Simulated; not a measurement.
# CrBr2: parallel and opposed starts

Does CrBr2 prefer parallel or opposed moments?

Main program and level: unnamed code; PBE with U = 3.5 eV on Cr d; plane-wave spin-polarised DFT, collinear, PAW, self-consistent single point; PAW set soft_1.

## 1. The starting structure

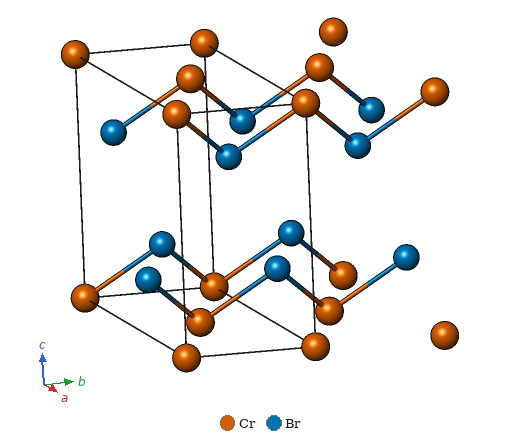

The starting structure, seen slightly off an axis (chromium orange, bromine blue). 1×2×1 cells are drawn. This picture shows the conventional cell, with its axes. Bonds to atoms that aren't drawn are left out. Some periodic images of atoms are drawn too.

## 2. Order 1, typed as ferro +

A self-consistent run from these starting moments shows which magnetic state they lead to.

All moments start parallel, the simplest order.

Contents of input.yaml:

```yaml
crystal:
  lattice:
    - [3.744669, -1.831055, 0.0]
    - [3.744669, 1.831055, 0.0]
    - [-0.726847, 0.0, 6.465946]
  atoms:
    - { symbol: Cr, position: [0.0, 0.0, 0.0], spin: 3.0 }
    - { symbol: Br, position: [0.645774, 0.645774, 0.233228] }
    - { symbol: Br, position: [0.354226, 0.354226, 0.766772] }
magnetization:
  spin_polarized: true
kpoints:
  mp_grid: { grid: [8, 8, 4] }
hamiltonian:
  xc: pbe
  hubbard:
    sites: [{ species: Cr, l: d, u_eff: 3.5 }]
    projectors: ortho-atomic
  pseudopotentials: { kind: paw, paw: { folder: soft_1 } }
scf:
  occupations: { method: fermi_dirac, width: 0.05 }
checkpoint:
  write: ground.run
  compress: false
  write_wavefunctions: false
  write_every: 100000
```

On the command line:

```console
dft run input.yaml --threads 4 --pin off --max-ram 8192MiB --backend cpu --events-out ev --progress --plain --runs-dir out
```

The runs that follow: start 2: antiferro q=(0,1/2,0) +−; order 3, typed as antiferro q=(1/2,1/2,0) +−; order 4, typed as antiferro q=(0,1/2,0) +−; order 5, typed as ferro +; energies of the orders; check by the couplings. Settings of the main run: cutoff 420 eV, 8×8×4 k-mesh, Fermi-Dirac occupations, smearing width 0.05 eV, start orbitals atoms, PAW set soft 1.

What does the calculation give for the largest site moment in that state and next state?

Of the runs that finished, the antiferromagnetic state from the start «antiferro q=(1/2,1/2,0) +−» lies lowest, with moments up to 3.59 μB, 3.6 meV a magnetic atom below the next, another antiferromagnetic state. The moments on Cr change by no more than 1 % between the orders, so they keep their size. The couplings rank the orders as the self-consistent runs do; the largest miss is 1.58 meV, on an order at 3.63 meV.

```
lowest state found                : antiferromagnetic (started as antiferro q=(1/2,1/2,0) +−)
largest site moment in that state : 3.59 μB
net moment a cell in that state   : 0 μB
next state                        : antiferromagnetic, 3.63 meV a magnetic atom higher
```

Measured cost of this study's runs, whether or not they are used above (PBE+U, spin-polarised, CrBr2, cutoff 420 eV), all on 4 threads of Arm Neoverse N1, shared host:

| run | atoms | k-mesh | runs | wall time |
| --- | --- | --- | --- | --- |
| SCF | 3 | 8×8×4 | 2 | 7 to 8 s each |
| SCF | 6 | 8×4×4 | 2 | 13 to 15 s each |
| SCF | 6 | 4×8×4 | 1 | 14 s |
| SCF, exchange couplings and bands, from a saved state | 6 | 4×8×4 | 1 | 40 min |

Each time is that of one step. Some steps read the files of earlier runs, which need not all be listed here.

[Logs and program files are shortened in this print: banners, set-up blocks, solver, clock and traceback lines can be left out without a mark of their own.]

[Logs are printed without paths, hosts, clocks, repeated set-up lines and the standing remarks that a program may print on its own settings, such as how far it seeks lower states.]

[Hosts, paths, dates, database ids (printed as entryN), source tags and the programs' standing remarks are cut or masked in the printed files.]

[Where a cell is said to come from a database of computed structures, the database is the Materials Project.]
